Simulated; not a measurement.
# Structure of LaCrGe₃

LaCrGe₃, hexagonal, space group P6₃/mmc (No. 194); a = 6.128 Å and c = 5.648 Å. This is the relaxed structure, by PBEsol.

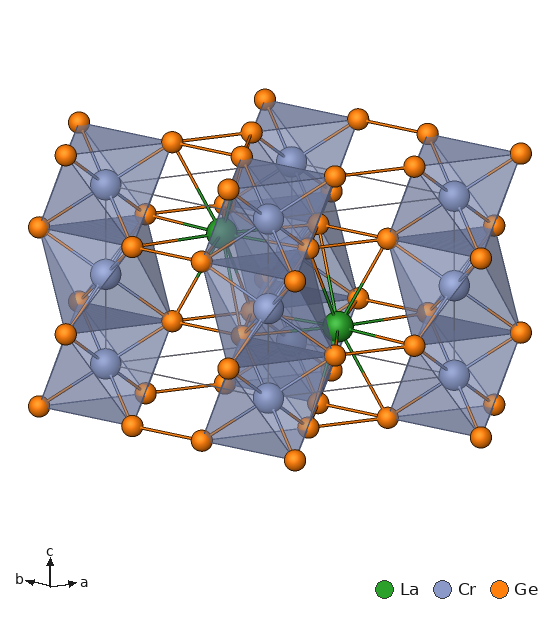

The Cr atoms sit inside the shaded polyhedra. Thin lines mark the conventional cell. Atoms beyond the cell are drawn where they complete the neighbours of those inside.

Around each La lie twelve Ge, at the corners of a distorted anticuboctahedron, six at 3.07 Å and six at 3.20 Å. Around each Cr lie six Ge, at the corners of a regular octahedron, 2.47 Å away. The CrGe₆ octahedra share faces with one another. Each Ge is bound to two Cr, two Ge and four La. Taken together, the bonds run through the whole crystal in three dimensions.

The conventional cell holds 2 formula units in 183.7 Å³, which makes a density of 7.39 g/cm³.

Measured cost: 3.3 min on 4 threads of Intel Xeon Platinum 8375C at 2.90GHz (Ice Lake), shared host (cell relaxation, PBEsol, spin-polarised, LaCrGe3, 10 atoms, k-mesh 9×9×8, cutoff 420 eV).
